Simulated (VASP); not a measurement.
# Geometry relaxation of Ga$_{2}$SnSe (part 1 of 4)

System: Ga$_{2}$SnSe (8 atoms in the cell).
Method: Kohn-Sham DFT of a periodic cell, PBE, VASP PAW PBE potentials, recommended, no spin polarisation (VASP 6.6.1).

The structure was made by swapping elements on the sites of another compound; it need not be a known phase.

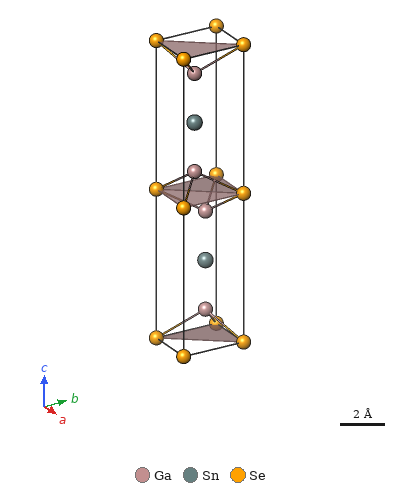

**Figure 1.** The input geometry (polyhedral view of the cell of the calculation, seen slightly off an axis; polyhedra are completed across the faces of the cell).

## INCAR
```
  PREC = Normal
  ENCUT = 520
  EDIFF = 1E-4
  ISMEAR = 0
  SIGMA = 0.15
  LREAL = False
  LASPH = True
  NELM = 60
  ALGO = Fast
  ISIF = 3
  LWAVE = False
  LCHARG = False
  GGA = PE
  IBRION = 2
  NSW = 24
  EDIFFG = -0.08
```

## KPOINTS
```
Automatic mesh
0
Gamma
  4 4 1
```

## POSCAR
```
Ga2SnSe
1.0
    4.0767634300      0.0000000000      0.0000000000
   -2.0383817100      3.5305806900      0.0000000000
    0.0000000000      0.0000000000     13.9235586400
Ga Sn Se
4 2 2
Direct
    0.3333333300      0.6666666700      0.0849196000
    0.3333333300      0.6666666700      0.4150804000
    0.6666666700      0.3333333300      0.5849196000
    0.6666666700      0.3333333300      0.9150804000
    0.3333333300      0.6666666700      0.2500000000
    0.6666666700      0.3333333300      0.7500000000
    0.0000000000      0.0000000000      0.0000000000
    0.0000000000      0.0000000000      0.5000000000
```

Run on 1 thread of Intel Xeon (Sapphire Rapids), 360 GiB of memory available, shared host.

Launched with:
```bash
cat potpaw_PBE.64/Ga_d/POTCAR potpaw_PBE.64/Sn_d/POTCAR potpaw_PBE.64/Se/POTCAR > POTCAR
mpirun -np 1 vasp_std > vasp.out
```

## OSZICAR
```
N       E                     dE             d eps       ncg     rms          rms(c)
DAV:   1     0.952753767579E+03    0.95275E+03   -0.44090E+04   484   0.263E+03
DAV:   2     0.153458855848E+03   -0.79929E+03   -0.77841E+03   440   0.723E+02
DAV:   3    -0.101794460393E+02   -0.16364E+03   -0.15868E+03   513   0.224E+02
DAV:   4    -0.224077294227E+02   -0.12228E+02   -0.11966E+02   520   0.621E+01
DAV:   5    -0.229654728375E+02   -0.55774E+00   -0.55436E+00   556   0.130E+01    0.914E+00
RMM:   6    -0.227216859599E+02    0.24379E+00   -0.43764E-01   538   0.411E+00    0.533E+00
RMM:   7    -0.226598931340E+02    0.61793E-01   -0.39428E-01   541   0.316E+00    0.439E-01
RMM:   8    -0.226591348741E+02    0.75826E-03   -0.70098E-02   564   0.173E+00    0.202E-01
RMM:   9    -0.226601716330E+02   -0.10368E-02   -0.19832E-02   631   0.729E-01    0.896E-02
RMM:  10    -0.226603621092E+02   -0.19048E-03   -0.29009E-03   565   0.291E-01    0.439E-02
RMM:  11    -0.226604535584E+02   -0.91449E-04   -0.11986E-03   427   0.165E-01    0.208E-02
RMM:  12    -0.226604764933E+02   -0.22935E-04   -0.30461E-04   327   0.108E-01
   1 F= -.22660476E+02 E0= -.22643450E+02  d E =-.226605E+02
       N       E                     dE             d eps       ncg     rms          rms(c)
DAV:   1    -0.711985677024E+02   -0.48538E+02   -0.22060E+03   576   0.553E+02    0.417E+01
RMM:   2    -0.369699725694E+02    0.34229E+02   -0.22838E+02   509   0.116E+02    0.213E+01
RMM:   3    -0.252306060954E+02    0.11739E+02   -0.70566E+01   520   0.669E+01    0.443E+00
RMM:   4    -0.251770456726E+02    0.53560E-01   -0.15604E+01   553   0.232E+01    0.205E+00
RMM:   5    -0.252992739299E+02   -0.12223E+00   -0.32927E+00   628   0.104E+01    0.974E-01
RMM:   6    -0.253191767318E+02   -0.19903E-01   -0.56037E-01   599   0.452E+00    0.247E-01
RMM:   7    -0.253279393995E+02   -0.87627E-02   -0.17012E-01   603   0.240E+00    0.171E-01
RMM:   8    -0.253323891429E+02   -0.44497E-02   -0.53837E-02   655   0.109E+00    0.962E-02
RMM:   9    -0.253338251737E+02   -0.14360E-02   -0.14944E-02   571   0.490E-01    0.547E-02
RMM:  10    -0.253342402263E+02   -0.41505E-03   -0.60004E-03   504   0.320E-01    0.243E-02
RMM:  11    -0.253344532660E+02   -0.21304E-03   -0.22947E-03   392   0.168E-01    0.118E-02
RMM:  12    -0.253345185858E+02   -0.65320E-04   -0.73765E-04   319   0.115E-01
   2 F= -.25334519E+02 E0= -.25304494E+02  d E =-.267404E+01
       N       E                     dE             d eps       ncg     rms          rms(c)
DAV:   1    -0.289493395488E+02   -0.36149E+01   -0.88963E+01   569   0.662E+01    0.117E+01
RMM:   2    -0.260791335197E+02    0.28702E+01   -0.10395E+01   523   0.255E+01    0.527E+00
RMM:   3    -0.254032740062E+02    0.67586E+00   -0.24709E+00   531   0.959E+00    0.159E+00
RMM:   4    -0.253856112798E+02    0.17663E-01   -0.68249E-01   596   0.444E+00    0.651E-01
RMM:   5    -0.253877770615E+02   -0.21658E-02   -0.11685E-01   590   0.225E+00    0.298E-01
RMM:   6    -0.253900664331E+02   -0.22894E-02   -0.31822E-02   622   0.105E+00    0.154E-01
RMM:   7    -0.253906328228E+02   -0.56639E-03   -0.79170E-03   635   0.474E-01    0.283E-02
RMM:   8    -0.253907905216E+02   -0.15770E-03   -0.18479E-03   490   0.211E-01    0.220E-02
RMM:   9    -0.253908301792E+02   -0.39658E-04   -0.54176E-04   332   0.122E-01
   3 F= -.25390830E+02 E0= -.25370586E+02  d E =-.273035E+01
       N       E                     dE             d eps       ncg     rms          rms(c)
DAV:   1    -0.259750608648E+02   -0.58427E+00   -0.16605E+01   585   0.330E+01    0.459E+00
RMM:   2    -0.255175183695E+02    0.45754E+00   -0.17044E+00   530   0.109E+01    0.217E+00
RMM:   3    -0.253935034231E+02    0.12401E+00   -0.42675E-01   524   0.471E+00    0.557E-01
RMM:   4    -0.253916732844E+02    0.18301E-02   -0.12165E-01   611   0.187E+00    0.209E-01
RMM:   5    -0.253919025756E+02   -0.22929E-03   -0.18893E-02   618   0.845E-01    0.105E-01
RMM:   6    -0.253922071467E+02   -0.30457E-03   -0.46674E-03   570   0.406E-01    0.486E-02
RMM:   7    -0.253923203531E+02   -0.11321E-03   -0.13774E-03   445   0.203E-01    0.155E-02
RMM:   8    -0.253923614222E+02   -0.41069E-04   -0.48268E-04   309   0.121E-01
   4 F= -.25392361E+02 E0= -.25369387E+02  d E =-.273188E+01
       N       E                     dE             d eps       ncg     rms          rms(c)
DAV:   1    -0.254383052572E+02   -0.45985E-01   -0.11241E+00   569   0.814E+00    0.123E+00
RMM:   2    -0.254051225285E+02    0.33183E-01   -0.11819E-01   529   0.286E+00    0.578E-01
RMM:   3    -0.253965828895E+02    0.85396E-02   -0.31497E-02   516   0.126E+00    0.145E-01
RMM:   4    -0.253965003278E+02    0.82562E-04   -0.89366E-03   594   0.510E-01    0.662E-02
RMM:   5    -0.253965720257E+02   -0.71698E-04   -0.14412E-03   511   0.226E-01    0.488E-02
RMM:   6    -0.253965713667E+02    0.65907E-06   -0.33570E-04   308   0.134E-01
   5 F= -.25396571E+02 E0= -.25374743E+02  d E =-.273609E+01
       N       E                     dE             d eps       ncg     rms          rms(c)
DAV:   1    -0.254755680290E+02   -0.78996E-01   -0.21190E+00   577   0.111E+01    0.170E+00
RMM:   2    -0.254130358568E+02    0.62532E-01   -0.22025E-01   528   0.390E+00    0.796E-01
RMM:   3    -0.253969517288E+02    0.16084E-01   -0.61305E-02   521   0.174E+00    0.197E-01
RMM:   4    -0.253968747780E+02    0.76951E-04   -0.17428E-02   603   0.719E-01    0.961E-02
RMM:   5    -0.253970264589E+02   -0.15168E-03   -0.29553E-03   593   0.316E-01    0.702E-02
RMM:   6    -0.253970412943E+02   -0.14835E-04   -0.70624E-04   402   0.176E-01
   6 F= -.25397041E+02 E0= -.25376311E+02  d E =-.273656E+01
       N       E                     dE             d eps       ncg     rms          rms(c)
DAV:   1    -0.254095401911E+02   -0.12514E-01   -0.32762E-01   585   0.450E+00    0.663E-01
RMM:   2    -0.254001756667E+02    0.93645E-02   -0.33947E-02   525   0.154E+00    0.312E-01
RMM:   3    -0.253976641584E+02    0.25115E-02   -0.94023E-03   522   0.695E-01    0.759E-02
RMM:   4    -0.253976297939E+02    0.34364E-04   -0.25753E-03   559   0.272E-01    0.353E-02
RMM:   5    -0.253976355620E+02   -0.57681E-05   -0.38619E-04   318   0.129E-01
   7 F= -.25397636E+02 E0= -.25376546E+02  d E =-.273716E+01
       N       E                     dE             d eps       ncg     rms          rms(c)
DAV:   1    -0.256008039798E+02   -0.20317E+00   -0.14384E+01   579   0.226E+01    0.248E+00
RMM:   2    -0.254931003849E+02    0.10770E+00   -0.63374E-01   539   0.637E+00    0.124E+00
RMM:   3    -0.254688178652E+02    0.24283E-01   -0.26026E-01   559   0.332E+00    0.284E-01
RMM:   4    -0.254704151663E+02   -0.15973E-02   -0.57251E-02   583   0.137E+00    0.194E-01
RMM:   5    -0.254715003102E+02   -0.10851E-02   -0.13529E-02   638   0.605E-01    0.167E-01
RMM:   6    -0.254716069018E+02   -0.10659E-03   -0.23969E-03   523   0.333E-01    0.710E-02
RMM:   7    -0.254714381667E+02    0.16874E-03   -0.10945E-03   449   0.218E-01    0.160E-02
RMM:   8    -0.254714597453E+02   -0.21579E-04   -0.36938E-04   305   0.111E-01
   8 F= -.25471460E+02 E0= -.25449247E+02  d E =-.738242E-01
       N       E                     dE             d eps       ncg     rms          rms(c)
DAV:   1    -0.258729718089E+02   -0.40153E+00   -0.45418E+01   571   0.413E+01    0.427E+00
RMM:   2    -0.255813955039E+02    0.29158E+00   -0.24901E+00   542   0.126E+01    0.214E+00
RMM:   3    -0.255280797504E+02    0.53316E-01   -0.91072E-01   564   0.619E+00    0.557E-01
RMM:   4    -0.255378206128E+02   -0.97409E-02   -0.23555E-01   584   0.248E+00    0.325E-01
RMM:   5    -0.255404517421E+02   -0.26311E-02   -0.39764E-02   648   0.105E+00    0.244E-01
RMM:   6    -0.255404009211E+02    0.50821E-04   -0.77304E-03   561   0.524E-01    0.715E-02
RMM:   7    -0.255403572995E+02    0.43622E-04   -0.27916E-03   531   0.320E-01    0.222E-02
RMM:   8    -0.255404378551E+02   -0.80556E-04   -0.10312E-03   421   0.168E-01    0.116E-02
RMM:   9    -0.255404535033E+02   -0.15648E-04   -0.22590E-04   283   0.101E-01
   9 F= -.25540454E+02 E0= -.25515638E+02  d E =-.142818E+00
       N       E                     dE             d eps       ncg     rms          rms(c)
DAV:   1    -0.256042006884E+02   -0.63763E-01   -0.61127E+00   594   0.140E+01    0.157E+00
RMM:   2    -0.255576207744E+02    0.46580E-01   -0.22456E-01   541   0.367E+00    0.784E-01
RMM:   3    -0.255469542187E+02    0.10667E-01   -0.90348E-02   570   0.191E+00    0.202E-01
RMM:   4    -0.255471447775E+02   -0.19056E-03   -0.17021E-02   593   0.712E-01    0.110E-01
RMM:   5    -0.255472730955E+02   -0.12832E-03   -0.34160E-03   595   0.335E-01    0.712E-02
RMM:   6    -0.255472789563E+02   -0.58608E-05   -0.88265E-04   431   0.189E-01
  10 F= -.25547279E+02 E0= -.25521454E+02  d E =-.149643E+00
       N       E                     dE             d eps       ncg     rms          rms(c)
DAV:   1    -0.262508427525E+02   -0.70357E+00   -0.16910E+01   538   0.259E+01    0.472E+00
RMM:   2    -0.257832202410E+02    0.46762E+00   -0.12485E+00   518   0.841E+00    0.250E+00
RMM:   3    -0.256116745041E+02    0.17155E+00   -0.47155E-01   523   0.394E+00    0.627E-01
RMM:   4    -0.256118962831E+02   -0.22178E-03   -0.11067E-01   540   0.189E+00    0.322E-01
RMM:   5    -0.256137359065E+02   -0.18396E-02   -0.27836E-02   638   0.885E-01    0.174E-01
RMM:   6    -0.256140326152E+02   -0.29671E-03   -0.46295E-03   546   0.366E-01    0.379E-02
RMM:   7    -0.256140346372E+02   -0.20220E-05   -0.16927E-03   490   0.237E-01    0.179E-02
RMM:   8    -0.256140743870E+02   -0.39750E-04   -0.50445E-04   335   0.115E-01
  11 F= -.25614074E+02 E0= -.25580604E+02  d E =-.667954E-01
       N       E                     dE             d eps       ncg     rms          rms(c)
DAV:   1    -0.318095448068E+02   -0.61955E+01   -0.15277E+02   538   0.747E+01    0.147E+01
RMM:   2    -0.273218709749E+02    0.44877E+01   -0.10627E+01   526   0.231E+01    0.777E+00
RMM:   3    -0.256938002116E+02    0.16281E+01   -0.43063E+00   523   0.112E+01    0.214E+00
RMM:   4    -0.257090924778E+02   -0.15292E-01   -0.96406E-01   563   0.561E+00    0.142E+00
RMM:   5    -0.257060227234E+02    0.30698E-02   -0.22443E-01   629   0.241E+00    0.863E-01
RMM:   6    -0.257077167658E+02   -0.16940E-02   -0.48999E-02   602   0.116E+00    0.234E-01
RMM:   7    -0.257063571460E+02    0.13596E-02   -0.17357E-02   542   0.702E-01    0.934E-02
RMM:   8    -0.257068151412E+02   -0.45800E-03   -0.64407E-03   561   0.333E-01    0.472E-02
RMM:   9    -0.257069706513E+02   -0.15551E-03   -0.16614E-03   395   0.156E-01    0.394E-02
RMM:  10    -0.257070159426E+02   -0.45291E-04   -0.77605E-04   396   0.162E-01
  12 F= -.25707016E+02 E0= -.25650881E+02  d E =-.159737E+00
       N       E                     dE             d eps       ncg     rms          rms(c)
DAV:   1    -0.527536117049E+02   -0.27047E+02   -0.62787E+02   531   0.147E+02    0.328E+01
RMM:   2    -0.327986853951E+02    0.19955E+02   -0.55738E+01   520   0.488E+01    0.166E+01
RMM:   3    -0.263831388959E+02    0.64155E+01   -0.17540E+01   521   0.210E+01    0.685E+00
RMM:   4    -0.254974860707E+02    0.88565E+00   -0.43084E+00   579   0.111E+01    0.479E+00
RMM:   5    -0.254242279379E+02    0.73258E-01   -0.83684E-01   630   0.473E+00    0.133E+00
RMM:   6    -0.254230128019E+02    0.12151E-02   -0.16832E-01   637   0.211E+00    0.457E-01
RMM:   7    -0.254225819520E+02    0.43085E-03   -0.43217E-02   629   0.988E-01    0.119E-01
RMM:   8    -0.254232364604E+02   -0.65451E-03   -0.10321E-02   620   0.474E-01    0.774E-02
RMM:   9    -0.254234705783E+02   -0.23412E-03   -0.37489E-03   480   0.252E-01    0.356E-02
RMM:  10    -0.254235513755E+02   -0.80797E-04   -0.10678E-03   380   0.151E-01    0.201E-02
RMM:  11    -0.254235879687E+02   -0.36593E-04   -0.46228E-04   330   0.941E-02
  13 F= -.25423588E+02 E0= -.25372299E+02  d E =0.123691E+00
       N       E                     dE             d eps       ncg     rms          rms(c)
DAV:   1    -0.448967699943E+02   -0.19473E+02   -0.57594E+02   532   0.221E+02    0.262E+01
RMM:   2    -0.305444822984E+02    0.14352E+02   -0.64303E+01   519   0.649E+01    0.133E+01
RMM:   3    -0.256634286168E+02    0.48811E+01   -0.20145E+01   506   0.337E+01    0.278E+00
RMM:   4    -0.256326006135E+02    0.30828E-01   -0.46267E+00   568   0.124E+01    0.142E+00
RMM:   5    -0.257210865028E+02   -0.88486E-01   -0.12332E+00   643   0.622E+00    0.102E+00
RMM:   6    -0.257176411403E+02    0.34454E-02   -0.17019E-01   567   0.257E+00    0.364E-01
RMM:   7    -0.257224590549E+02   -0.48179E-02   -0.62475E-02   637   0.122E+00    0.100E-01
RMM:   8    -0.257232166523E+02   -0.75760E-03   -0.10883E-02   585   0.526E-01    0.479E-02
RMM:   9    -0.257235028674E+02   -0.28622E-03   -0.43344E-03   533   0.325E-01    0.302E-02
RMM:  10    -0.257236252288E+02   -0.12236E-03   -0.14283E-03   437   0.174E-01    0.128E-02
RMM:  11    -0.257236631612E+02   -0.37932E-04   -0.57041E-04   319   0.121E-01
  14 F= -.25723663E+02 E0= -.25668772E+02  d E =-.176384E+00
       N       E                     dE             d eps       ncg     rms          rms(c)
DAV:   1    -0.258787801215E+02   -0.15515E+00   -0.37817E+00   506   0.134E+01    0.231E+00
RMM:   2    -0.257652914119E+02    0.11349E+00   -0.35449E-01   530   0.472E+00    0.119E+00
RMM:   3    -0.257359782087E+02    0.29313E-01   -0.10115E-01   523   0.187E+00    0.616E-01
RMM:   4    -0.257243769294E+02    0.11601E-01   -0.25660E-02   597   0.828E-01    0.234E-01
RMM:   5    -0.257238619180E+02    0.51501E-03   -0.59277E-03   535   0.520E-01    0.914E-02
RMM:   6    -0.257239131336E+02   -0.51216E-04   -0.15069E-03   527   0.222E-01    0.211E-02
RMM:   7    -0.257239344131E+02   -0.21280E-04   -0.26874E-04   280   0.106E-01
  15 F= -.25723934E+02 E0= -.25667994E+02  d E =-.176655E+00
       N       E                     dE             d eps       ncg     rms          rms(c)
DAV:   1    -0.262542625936E+02   -0.53035E+00   -0.53228E+01   538   0.363E+01    0.461E+00
RMM:   2    -0.258880113348E+02    0.36625E+00   -0.19318E+00   512   0.104E+01    0.273E+00
RMM:   3    -0.257444506358E+02    0.14356E+00   -0.10528E+00   566   0.514E+00    0.675E-01
RMM:   4    -0.257422993615E+02    0.21513E-02   -0.18379E-01   621   0.214E+00    0.391E-01
RMM:   5    -0.257388016391E+02    0.34977E-02   -0.30004E-02   599   0.909E-01    0.172E-01
RMM:   6    -0.257390496569E+02   -0.24802E-03   -0.90257E-03   534   0.480E-01    0.613E-02
RMM:   7    -0.257390249548E+02    0.24702E-04   -0.23004E-03   517   0.252E-01    0.360E-02
RMM:   8    -0.257390464495E+02   -0.21495E-04   -0.67815E-04   389   0.125E-01
  16 F= -.25739046E+02 E0= -.25677966E+02  d E =-.151120E-01
       N       E                     dE             d eps       ncg     rms          rms(c)
DAV:   1    -0.257910588961E+02   -0.52034E-01   -0.42706E+00   523   0.947E+00    0.140E+00
RMM:   2    -0.257569469340E+02    0.34112E-01   -0.12582E-01   497   0.258E+00    0.777E-01
RMM:   3    -0.257453115834E+02    0.11635E-01   -0.80057E-02   574   0.133E+00    0.218E-01
RMM:   4    -0.257447495400E+02    0.56204E-03   -0.14473E-02   604   0.578E-01    0.118E-01
RMM:   5    -0.257445751344E+02    0.17441E-03   -0.23333E-03   536   0.265E-01    0.419E-02
RMM:   6    -0.257446159954E+02   -0.40861E-04   -0.70917E-04   407   0.140E-01
  17 F= -.25744616E+02 E0= -.25685195E+02  d E =-.206816E-01
       N       E                     dE             d eps       ncg     rms          rms(c)
DAV:   1    -0.260292325822E+02   -0.28466E+00   -0.39553E+01   508   0.331E+01    0.354E+00
RMM:   2    -0.257972246254E+02    0.23201E+00   -0.14894E+00   521   0.853E+00    0.167E+00
RMM:   3    -0.257901541138E+02    0.70705E-02   -0.63341E-01   589   0.446E+00    0.102E+00
RMM:   4    -0.257607699498E+02    0.29384E-01   -0.10489E-01   604   0.170E+00    0.543E-01
RMM:   5    -0.257580862230E+02    0.26837E-02   -0.17691E-02   592   0.809E-01    0.196E-01
RMM:   6    -0.257581794727E+02   -0.93250E-04   -0.48460E-03   630   0.396E-01    0.551E-02
RMM:   7    -0.257582594274E+02   -0.79955E-04   -0.11327E-03   435   0.183E-01    0.126E-02
RMM:   8    -0.257582755574E+02   -0.16130E-04   -0.35984E-04   306   0.109E-01
  18 F= -.25758276E+02 E0= -.25697529E+02  d E =-.136596E-01
       N       E                     dE             d eps       ncg     rms          rms(c)
DAV:   1    -0.257659401773E+02   -0.76807E-02   -0.11397E+00   540   0.602E+00    0.590E-01
RMM:   2    -0.257593113234E+02    0.66289E-02   -0.43455E-02   520   0.165E+00    0.274E-01
RMM:   3    -0.257590606843E+02    0.25064E-03   -0.16468E-02   581   0.820E-01    0.157E-01
RMM:   4    -0.257581854240E+02    0.87526E-03   -0.36835E-03   548   0.326E-01    0.616E-02
RMM:   5    -0.257581279753E+02    0.57449E-04   -0.74024E-04   368   0.187E-01
  19 F= -.25758128E+02 E0= -.25696813E+02  d E =-.135120E-01
       N       E                     dE             d eps       ncg     rms          rms(c)
DAV:   1    -0.257635035641E+02   -0.53181E-02   -0.67825E-01   553   0.457E+00    0.454E-01
RMM:   2    -0.257592938528E+02    0.42097E-02   -0.22378E-02   527   0.113E+00    0.212E-01
RMM:   3    -0.257589379242E+02    0.35593E-03   -0.81044E-03   575   0.553E-01    0.123E-01
RMM:   4    -0.257583519683E+02    0.58596E-03   -0.12602E-03   462   0.209E-01    0.493E-02
RMM:   5    -0.257583186224E+02    0.33346E-04   -0.26927E-04   285   0.120E-01
  20 F= -.25758319E+02 E0= -.25697435E+02  d E =-.137026E-01
```

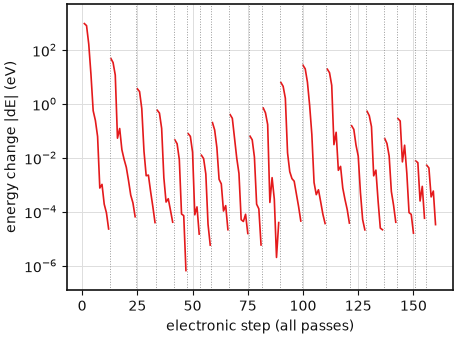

**Figure 2.** Convergence of the self-consistent field: energy change |dE| against the electronic step. Each stretch between dotted lines is the SCF of one geometry step of a relaxation. The 20 ionic steps take 5 to 12 electronic steps each.

Run time: the PBE cell relaxation behind this (8 atoms in its input) took 7.8 min of wall time on one MPI rank of Intel Xeon Platinum 8488C (Sapphire Rapids). The machine was shared with other jobs, which can slow a run.
